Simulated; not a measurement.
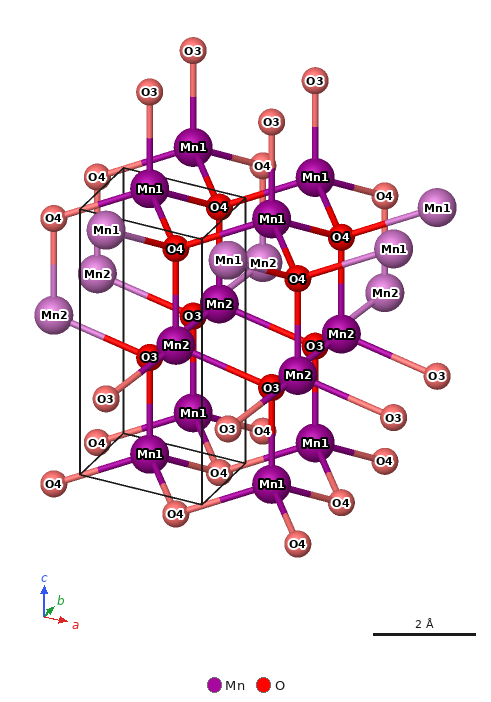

Fig. 1: The structure (ball-and-stick view of the cell of the calculation, repeated 2 × 2 × 1, seen slightly off an axis; neighbours outside the cell are drawn fainter; atoms are numbered from 1 in the order of the input). An atom can appear more than once, as a periodic image.

MnO: single-point calculation

The run: single-point calculation of MnO (P6₃mc, 4 atoms in the cell). Method and program: DFT r2SCAN+U, scalar-relativistic, plane waves, PAW, Ueff = 3.9 eV on Mn d, spin-polarised.

The structure derives from an entry of the Crystallography Open Database. Figures and captions count atoms from 1; the log counts them from 0 in places.

## Input
```yaml
crystal:
  lattice:
    - [3.3717009293, 0.0, 0.0]
    - [-1.6858504646, 2.9199786587, 0.0]
    - [0.0, 0.0, 5.3855]
  atoms:
    - { symbol: Mn, position: [0.3333333333, 0.6666666667, 0.01096], spin: 4.0 }
    - { symbol: Mn, position: [0.6666666667, 0.3333333333, 0.51096], spin: 4.0 }
    - { symbol: O, position: [0.3333333333, 0.6666666667, 0.37547] }
    - { symbol: O, position: [0.6666666667, 0.3333333333, 0.87547] }
basis:
  ecutwfc: 500
kpoints:
  mp_grid: { grid: [6, 6, 4] }
hamiltonian:
  xc: r2scan
  hubbard: { sites: [{ species: Mn, l: d, u_eff: 3.9 }] }
scf:
  occupations: { method: gaussian, width: 0.1 }
  lower_state_search: "off"
output:
  forces: true
  stress: true
  eigenvalues: true
  populations: true
magnetization:
  spin_polarized: true
```

Launched with:
```bash
dft run input.yaml --threads 1 --pin off --max-ram 2560MiB --backend cpu --events-out ev --progress --plain --runs-dir out
```

## Log
```
Mn: projections on atomic orbitals take those of the free atom [Ne] 3s2 3p6 3d5 4s2, of charge +0.00 (hamiltonian.pseudopotentials.projection_atoms); the dataset's partial waves leave at most 9.0e-7 of an orbital's norm unspanned inside its sphere
O: projections on atomic orbitals take those of the free atom [He] 2s2 2p4, of charge +0.00 (hamiltonian.pseudopotentials.projection_atoms); the dataset's partial waves leave at most 1.9e-8 of an orbital's norm unspanned inside its sphere
Engine: dft, x86_64-unknown-linux-gnu
Pseudopotentials: kind: paw
Pseudopotential: Mn, paw, valence charge 15, recommended cutoff 500 eV (meta_gga), Mn.paw
Pseudopotential: O, paw, valence charge 6, recommended cutoff 500 eV (meta_gga), O.paw
Functional definition: r2SCAN
  parameter k0 = 0.174
  parameter k1 = 0.065
  parameter a1 = 4.9479
  exchange = r2scan_x(k0 = k0, k1 = k1, a1 = a1)
  correlation = r2scan_c
Crystal: 4 atoms, lattice volume = 53.022 Å³
Basis set: ecut = 500 eV, 1363 PW (Γ), exchange–correlation on 100×100×160 points (64 copies of the dense FFT grid, shifted against one another)
Bands: 30, of which v1, the nominal top of the filled ones, is band 21 counted from 1 (20 counted from 0)
Symmetry: 12 space group operations
Space group: P63mc (ITA 186), of the structure as read, at distance tolerance 3.8e-5 Å
Magnetic group: BNS 186.203 (UNI 1433), of the structure as read, at distance tolerance 3.8e-5 Å
k-points: 21 of 144 (time reversal used)
Non-local potential: Mn, projectors of the file, l = 0: 3, l = 1: 2, l = 2: 3, l = 3: 1
Non-local potential: O, projectors of the file, l = 0: 2, l = 1: 2, l = 2: 1
PAW form: soft (Blöchl's): semilocal exchange-correlation on the pseudo side does not see the compensation charge
PAW frozen core: Mn, regenerated for the run's functional (the file was generated under x = pbe(κ = 0.804, μ = 0.2195149727645171), c = pbe(β = 0.06672455060314922))
PAW frozen core: O, regenerated for the run's functional (the file was generated under x = pbe(κ = 0.804, μ = 0.2195149727645171), c = pbe(β = 0.06672455060314922))
PAW one-centre angular grid: Mn, 590 points (default); XC on 160 Gauss nodes
PAW one-centre angular grid: O, 302 points (default); XC on 160 Gauss nodes
Initial density: superposition of atomic densities (chi_scale 0.1, normalization cell, long waves kept (reshape's long-wave potential 0.00 eV rms))
Starting moments: Σ|m| = 8 μB on 2 of 4 sites
Initial wavefunctions: pseudopotential atomic-orbital guess
Functional: x = r2scan, c = r2scan; τ floored in thin density (d = 2e-4 eV/Å³)
SCF iter   1: F=-8940.902120 eV  HF=-8947.171821 eV  |F-HF|=6.27e0  |Δ(HF+E_count)|=         —  Δρ=1.49e-1 (↑1.49e-1 ↓4.64e-2)  dr2=8.72e0  dr2_τ=5.02e-2  dr2_m=3.49e0  M=10.000 μB ∫|m|=10.000 μB  β_m=0.30  ethr=3.10e-3  ⟨swp⟩=4.3  Hψ=4395  notcnv=0
preconditioner: auto → Resta (q_TF=auto, 2.624 Å⁻¹)  ε∞=6.0  [insulator: Δε(μ)=0.642 eV  Ē_g=11.648 eV  σ=0.100 eV  W_gap=1.00  n_scr=22 (ndim 8)  ℏωp=26.0 eV  f_vac=0.000  D(μ)=0.00/eV (n_scr^D=0)  ε∞_Penn≈6.0]
spin=Collinear: Resta preconditioning applied to the charge; magnetization (m = ρ↑ − ρ↓) channel mixes plain (no charge-response kernel on spin).
SCF iter   2: F=-8944.936264 eV  HF=-8945.626882 eV  |F-HF|=6.91e-1  |Δ(HF+E_count)|=    1.54e0  Δρ=8.79e-2 (↑8.79e-2 ↓3.50e-2)  dr2=2.33e0  dr2_τ=5.34e-2  dr2_m=1.64e0  M=10.000 μB ∫|m|=10.000 μB  β_m=1.20  ethr=3.10e-3  ⟨swp⟩=2.7  Hψ=2936  notcnv=0  defer=59
Mixer restart at iter 2: flushing history
spin-set hold released at iteration 2 (the charge has settled, or the pull on large starting moments outlasts its swing): the magnetisation degrees of freedom join the quasi-Newton model from the next iteration; the mixer history was flushed
SCF iter   3: F=-8945.524547 eV  HF=-8944.860226 eV  |F-HF|=6.64e-1  |Δ(HF+E_count)|=   7.67e-1  Δρ=3.24e-2 (↑1.26e-2 ↓3.24e-2)  dr2=9.91e-1  dr2_τ=1.46e-2  dr2_m=1.00e-1  M=10.000 μB ∫|m|=10.000 μB  β_m=1.20  ethr=3.10e-3  ⟨swp⟩=2.7  Hψ=2701  notcnv=0  defer=59  κ⁻¹=1.0e0(r=1)
SCF iter   4: F=-8945.705575 eV  HF=-8945.584188 eV  |F-HF|=1.21e-1  |Δ(HF+E_count)|=   7.24e-1  Δρ=1.49e-2 (↑1.49e-2 ↓1.28e-2)  dr2=5.07e-1  dr2_τ=4.21e-3  dr2_m=1.95e-3  M=10.000 μB ∫|m|=10.000 μB  β_m=1.20  ethr=2.36e-3  ⟨swp⟩=2.3  Hψ=1738  notcnv=0  defer=59  κ⁻¹=6.1e-2(r=2)
SCF iter   5: F=-8945.828793 eV  HF=-8945.811343 eV  |F-HF|=1.74e-2  |Δ(HF+E_count)|=   2.27e-1  Δρ=6.70e-3 (↑6.70e-3 ↓6.51e-3)  dr2=7.71e-2  dr2_τ=1.25e-3  dr2_m=1.97e-4  M=10.000 μB ∫|m|=10.000 μB  β_m=1.20  ethr=1.21e-3  ⟨swp⟩=2.6  Hψ=2786  notcnv=0  defer=59  κ⁻¹=4.2e-3(r=3)
SCF iter   6: F=-8945.841317 eV  HF=-8945.831818 eV  |F-HF|=9.50e-3  |Δ(HF+E_count)|=   2.05e-2  Δρ=3.92e-3 (↑3.00e-3 ↓3.92e-3)  dr2=1.60e-2  dr2_τ=4.52e-4  dr2_m=1.91e-4  M=10.000 μB ∫|m|=10.000 μB  β_m=1.20  ethr=1.84e-4  ⟨swp⟩=2.3  Hψ=2569  notcnv=0  defer=57  κ⁻¹=7.5e-4(r=4)
SCF iter   7: F=-8945.842295 eV  HF=-8945.841962 eV  |F-HF|=3.33e-4  |Δ(HF+E_count)|=   1.01e-2  Δρ=1.17e-3 (↑1.17e-3 ↓1.15e-3)  dr2=1.52e-3  dr2_τ=5.80e-5  dr2_m=9.77e-5  M=10.000 μB ∫|m|=10.000 μB  β_m=1.20  ethr=3.81e-5  ⟨swp⟩=2.0  Hψ=2166  notcnv=0  defer=55  κ⁻¹=2.2e-4(r=5)
SCF iter   8: F=-8945.842641 eV  HF=-8945.842513 eV  |F-HF|=1.27e-4  |Δ(HF+E_count)|=   5.51e-4  Δρ=7.54e-4 (↑7.54e-4 ↓7.24e-4)  dr2=4.47e-4  dr2_τ=2.14e-5  dr2_m=4.30e-5  M=10.000 μB ∫|m|=10.000 μB  β_m=1.20  ethr=3.61e-6  ⟨swp⟩=2.2  Hψ=1928  notcnv=0  defer=55  κ⁻¹=7.6e-5(r=6)
SCF iter   9: F=-8945.842798 eV  HF=-8945.842637 eV  |F-HF|=1.61e-4  |Δ(HF+E_count)|=   1.24e-4  Δρ=3.94e-4 (↑3.94e-4 ↓3.30e-4)  dr2=1.01e-4  dr2_τ=4.17e-6  dr2_m=4.26e-6  M=10.000 μB ∫|m|=10.000 μB  β_m=1.20  ethr=1.06e-6  ⟨swp⟩=2.0  Hψ=1835  notcnv=0  defer=55  κ⁻¹=1.9e-5(r=7)
SCF iter  10: F=-8945.842842 eV  HF=-8945.842803 eV  |F-HF|=3.84e-5  |Δ(HF+E_count)|=   1.66e-4  Δρ=1.92e-4 (↑1.92e-4 ↓1.18e-4)  dr2=2.51e-5  dr2_τ=5.18e-7  dr2_m=1.81e-6  M=10.000 μB ∫|m|=10.000 μB  β_m=1.20  ethr=2.40e-7  ⟨swp⟩=2.0  Hψ=2256  notcnv=0  defer=55  κ⁻¹=5.5e-6(r=8)
SCF iter  11: F=-8945.842846 eV  HF=-8945.842852 eV  |F-HF|=6.28e-6  |Δ(HF+E_count)|=   4.86e-5  Δρ=1.01e-4 (↑1.01e-4 ↓6.61e-5)  dr2=1.18e-5  dr2_τ=8.15e-8  dr2_m=4.40e-7  M=10.000 μB ∫|m|=10.000 μB  β_m=1.20  ethr=5.97e-8  ⟨swp⟩=2.0  Hψ=1933  notcnv=0  defer=55  κ⁻¹=2.9e-6(r=8)
SCF iter  12: F=-8945.842849 eV  HF=-8945.842849 eV  |F-HF|=1.09e-7  |Δ(HF+E_count)|=   2.86e-6  Δρ=2.83e-5 (↑2.83e-5 ↓2.70e-5)  dr2=1.26e-6  dr2_τ=2.53e-8  dr2_m=5.32e-8  M=10.000 μB ∫|m|=10.000 μB  β_m=1.20  ethr=2.80e-8  ⟨swp⟩=2.0  Hψ=2013  notcnv=0  defer=55  κ⁻¹=9.7e-7(r=8)
SCF iter  13: F=-8945.842849 eV  HF=-8945.842847 eV  |F-HF|=2.11e-6  |Δ(HF+E_count)|=   1.78e-6  Δρ=2.03e-5 (↑2.03e-5 ↓1.70e-5)  dr2=3.57e-7  dr2_τ=8.93e-9  dr2_m=1.32e-8  M=10.000 μB ∫|m|=10.000 μB  β_m=1.20  ethr=3.01e-9  ⟨swp⟩=2.0  Hψ=1853  notcnv=0  defer=55  κ⁻¹=2.6e-6(r=8)
SCF iter  14: F=-8945.842849 eV  HF=-8945.842849 eV  |F-HF|=2.33e-7  |Δ(HF+E_count)|=   2.09e-6  Δρ=9.67e-6 (↑9.67e-6 ↓9.44e-6)  dr2=1.09e-7  dr2_τ=2.45e-9  dr2_m=1.90e-9  M=10.000 μB ∫|m|=10.000 μB  β_m=1.20  ethr=8.49e-10  ⟨swp⟩=2.0  Hψ=2026  notcnv=0  defer=55  κ⁻¹=4.9e-6(r=8)
SCF iter  15: F=-8945.842850 eV  HF=-8945.842849 eV  |F-HF|=1.86e-8  |Δ(HF+E_count)|=   2.34e-7  Δρ=3.94e-6 (↑3.89e-6 ↓3.94e-6)  dr2=2.77e-8  dr2_τ=2.74e-10  dr2_m=4.79e-11  M=10.000 μB ∫|m|=10.000 μB  ethr=2.38e-10  ⟨swp⟩=7.1  Hψ=5470  notcnv=0
SCF 1 converged in 15 iterations: F = -8945.842850 eV  dr2 = 2.77e-8
  greatest PAW one-centre occupation: 1.006 electrons in one spin orbital (limit 2), on the Mn atom at site 1 (counted from 0), in its partial waves of l = 1
```

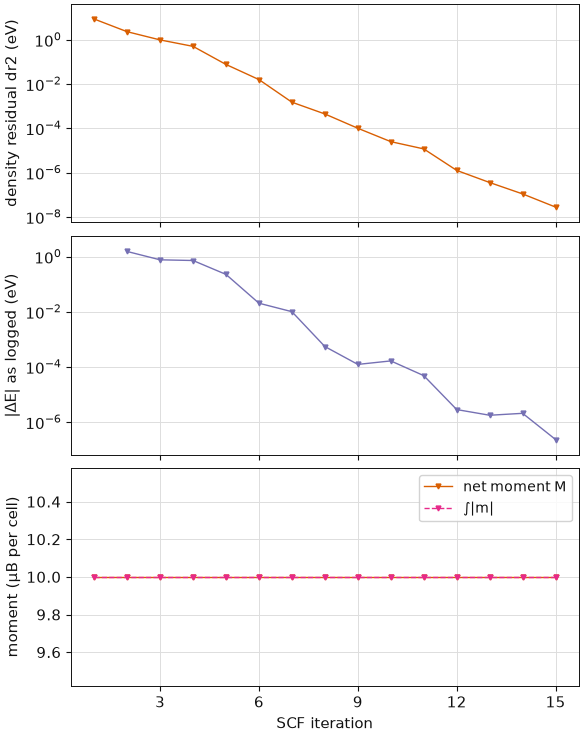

Fig. 2: Convergence of the self-consistent field: density residual dr2, size of the energy change and magnetic moment against the SCF iteration. The residual falls at every step. The net moment stays at 10.0 μB per cell.

```
this state was not tested for a lower state beside it, because the mixer in use, unlike msr1, does not test its closes by its own steps (another_mixer; see scf.mixing.algorithm and scf.lower_state_search)
SCF converged after 15 iterations
Magnetization: 10.0000 μB (26.0000 up, 16.0000 down)
Absolute magnetization: 10.0002 μB (∫|ρ↑−ρ↓|, with the PAW one-centre terms)
Spin contamination: 0.0169 ħ² per cell (⟨S²⟩ above its minimum at these occupations)
Per-site moments (μB) at R_I (Å): [(4.0120720488158454, 0.8097657995625), (4.012072048815843, 0.8097657995624999), (0.12720163972626064, 0.8097657995625), (0.12720163972625997, 0.8097657995624999)]
Free energy (F): -8945.842850 eV
Harris-Foulkes:  -8945.842849 eV  (|F-HF|=1.86e-8)
Internal energy: -8945.842598 eV  (E = F + TS)
E sigma→0 (E₀):  -8945.842724 eV
Entropy (-TS):   -0.000252 eV (-0.063 meV/atom)
Fermi energy:    9.649632 eV
--- Per-component energies (eV) ---
  E_band       = -675.263990
  E_kinetic    = 949.818058
  E_local      = -5232.743371  (includes V_loc(G=0)·N_el)
  E_nonlocal   = 609.426905
  E_hartree    = 2117.689422
  E_xc         = -360.523677
  E_vxc        = -525.981484  (∫ρ·V_xc dr)
  E_hubbard    = 1.040272  (on-site DFT+U / exact-exchange correction)
  E_vhub       = -18.268190  (the Hubbard potential's part of the band-sum identity)
  E_paw        = -2957.749093  (= ΣΔE_a)
  E_vpaw       = -728.387049  (= ΣTr[D̂ρ^β])
  E_aug_tail   = 0.002099  (compensation charges beyond the density's cutoff)
  E_vtau       = 35.481006  (kinetic-family band-sum trace: ∫τ·v_τ [+ j·A + Jᵃ·Aᵃ] dr)
  E_ewald      = -4072.173242
  E_core_change = -0.629968  (= ΣΔE_core)
  E_smearing   = -0.000252  (= −TS)
  E_closure    = -0.000000  (closes the sum)
  Σ components = -8945.842850   (vs F -8945.842850, Δ=0.00e0)
--- Forces (eV/Å), atoms counted from 1 ---
  atom   1  Mn    -0.00000000    -0.00000000    -0.92244735
  atom   2  Mn     0.00000000    -0.00000000    -0.92244735
  atom   3  O      0.00000000     0.00000000     0.92218383
  atom   4  O     -0.00000000     0.00000000     0.92218383
  max |Σ_I F_I| component: 5.27e-4 eV/Å
--- Stress (GPa, compression-positive) ---
        4.947591       0.000000      -0.000000
        0.000000       4.947591       0.000000
       -0.000000       0.000000      15.020668
  P = ⅓ Tr σ = 8.3053 GPa (83.053 kbar)
--- Band table (eV; the first three rows and the last of 42) ---
  k-point 0 ↑: bands = ["-74.8574", "-74.8557", "-42.3600", "-42.3595", "-42.3595", "-42.3537", "-42.3537", "-42.3240", "-10.3175", "-9.8963", "2.8687", "3.0306", "3.0306", "3.3359", "3.4595", "3.4595", "4.9898", "4.9898", "5.5021", "5.5021", "5.7831", "8.3915", "8.3915", "9.2978", "9.5452", "9.5452", "9.7246", "14.7102", "16.6622", "22.6585"]
  k-point 1 ↑: bands = ["-74.8570", "-74.8557", "-42.3586", "-42.3586", "-42.3548", "-42.3546", "-42.3546", "-42.3293", "-10.2502", "-9.9522", "2.7541", "2.9783", "3.0664", "3.0664", "3.3646", "3.3646", "5.0914", "5.0914", "5.4626", "5.4626", "6.5314", "8.5565", "8.5565", "8.7125", "9.3765", "9.3765", "10.5988", "13.6651", "17.7163", "21.8165"]
  k-point 2 ↑: bands = ["-74.8562", "-74.8562", "-42.3566", "-42.3566", "-42.3566", "-42.3566", "-42.3421", "-42.3421", "-10.0953", "-10.0953", "2.6801", "2.6801", "3.1872", "3.1872", "3.1872", "3.1872", "5.3059", "5.3059", "5.3059", "5.3059", "7.7632", "7.7632", "8.9655", "8.9655", "8.9655", "8.9655", "12.0620", "12.0620", "19.5511", "19.5511"]
  k-point 20 ↓: bands = ["-68.3776", "-68.3776", "-35.9473", "-35.9473", "-35.9329", "-35.9329", "-35.8929", "-35.8929", "-9.3445", "-9.3445", "4.6599", "4.6599", "5.0482", "5.0482", "6.1186", "6.1186", "13.4793", "13.4793", "14.6107", "14.6107", "15.2370", "15.2370", "15.5034", "15.5034", "15.8633", "15.8633", "18.9809", "18.9809", "19.3060", "19.3060"]
Occupation matrices written to [file]
--- Löwdin populations: 4 sites ---
  site symbol       q [e]    m [muB]
     0     Mn     13.6825     4.7441
     1     Mn     13.6825     4.7441
     2      O      7.1719     0.2042
     3      O      7.1719     0.2042
  spilling = 0.006933 (of n_electrons = 42.000000)
```

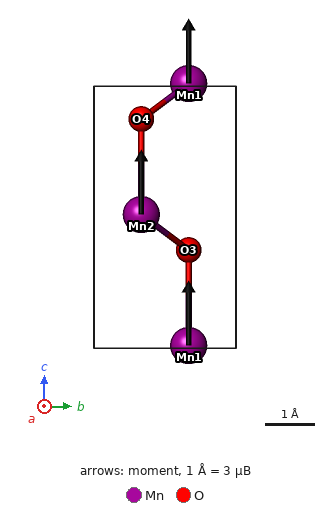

Fig. 3: Magnetic moments of the sites as black arrows (ball-and-stick view of the cell of the calculation, along the a axis; atoms are numbered from 1 in the order of the input); small moments hardly show. The run is collinear, so the axis drawn is arbitrary. Site moments: Mn1, Mn2 (4.01 μB); O3, O4 (0.13 μB). They are counted near the atoms and needn't add up to the moment of the cell.

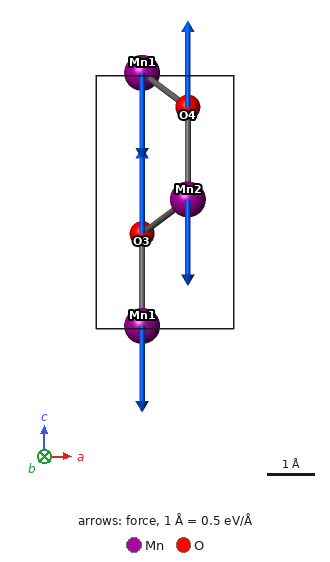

Fig. 4: Forces on the atoms as blue arrows (ball-and-stick view of the cell of the calculation, along the b axis; atoms are numbered from 1 in the order of the input). The largest act on Mn1, Mn2 (0.92 eV/Å); O3, O4 (0.92 eV/Å). The geometry is not a stationary point of this energy.

## Key numbers

| quantity | value |
| --- | --- |
| outcome | converged |
| space group (tolerance 0.01 Å) | P6₃mc (186) |
| electrons treated | 42 |
| free energy | −8945.8428 eV |
| Fermi energy | 9.650 eV |
| gap on the k-point mesh | 0.18 eV |
| net moment of the cell | 10.00 μB |
| integrated absolute moment | 10.00 μB |
| pressure | 8.31 GPa |
| largest force (length of the vector) | 0.922 eV/Å |
| hardware | 1 thread of Intel Xeon @ 2.70GHz, 189 GiB of memory available, shared host |
| wall time | 25 s |
| peak memory | 0.53 GiB |

The electronic state found may not be the lowest one. The program warns: the state was not tested for a lower one.
